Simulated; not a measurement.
# Electronic density of states of CaS

Oldhamite (CaS), cubic, space group Fm3̄m (No. 225); a = 5.686 Å. Computed with PBE (a plane-wave cutoff of 420 eV and 8 × 8 × 8 k-points); the density of states was taken on 14 × 14 × 14 k-points. Zero is the top of the valence band. Much of the empty weight without a curve is what the projection leaves unassigned; part of that should be Ca 3d, which it lacks.

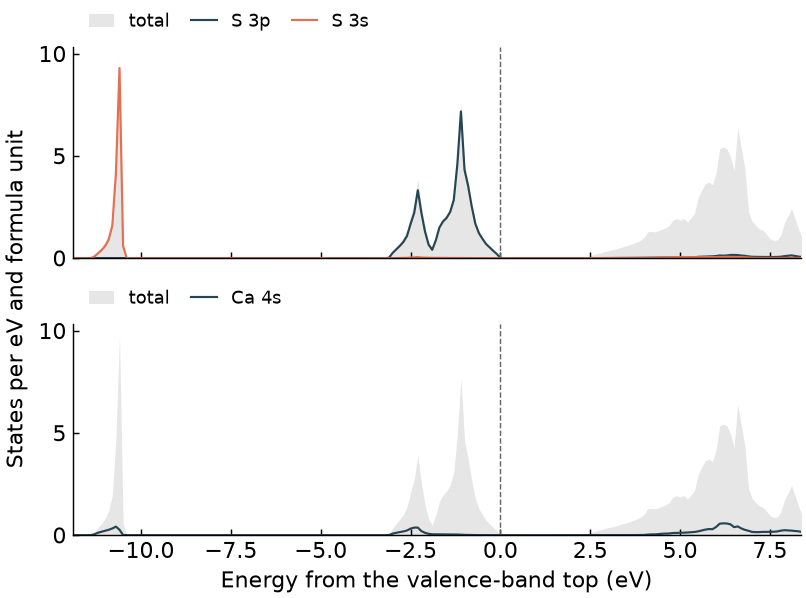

**Which shell gives the states between −11.3 and −10.5 eV, and how many electrons per formula unit do they hold?** Mainly S 3s (89 %); 2 electrons.

**Read off the gap.** About 2.4 eV.

**What are the highest filled states made of?** Nearly all S 3p (94 %), counted over the uppermost 1 eV.

PBE as a rule gives too small a gap.

Cost of the run (SCF, bands and DOS, PBE, CaS, 2 atoms, k-mesh 8×8×8, cutoff 420 eV, dense mesh 14×14×14): 3 s of wall time on 4 threads of Intel Xeon Platinum 8375C at 2.90GHz (Ice Lake), shared host.
